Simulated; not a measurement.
# Atoms in Rb₂WO₄

Rb₂WO₄ in the monoclinic space group C2/m; a = 12.793 Å, b = 6.266 Å, c = 7.845 Å and β = 116.0°. The picture shows the structure after relaxing cell and atoms with PBEsol.

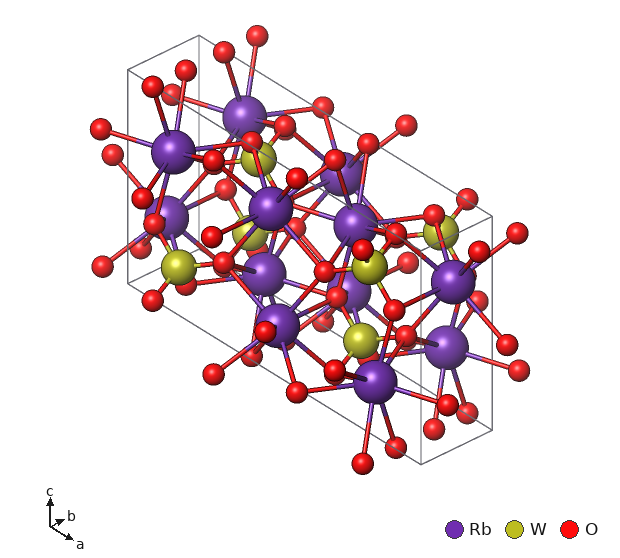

Thin lines mark the conventional cell. Atoms beyond the cell are drawn where they complete the neighbours of those inside.

Around each Rb lie eight O, 2.81–3.31 Å away. Each W has four O neighbours, 1.78–1.79 Å away, at the corners of a tetrahedron. No two WO₄ tetrahedra have an atom in common. Each O is bound to four Rb and one W. Taken together, the bonds run through the whole crystal in three dimensions.

With 4 formula units in a cell of 565.3 Å³ the density is 4.92 g/cm³. Whether Rb₂WO₄ takes this structure at room conditions isn't tested here.

Measured cost: 61 s on 4 threads of Arm Neoverse V1, shared host (cell relaxation, PBEsol, Rb2WO4, 14 atoms, k-mesh 5×5×4, cutoff 420 eV).
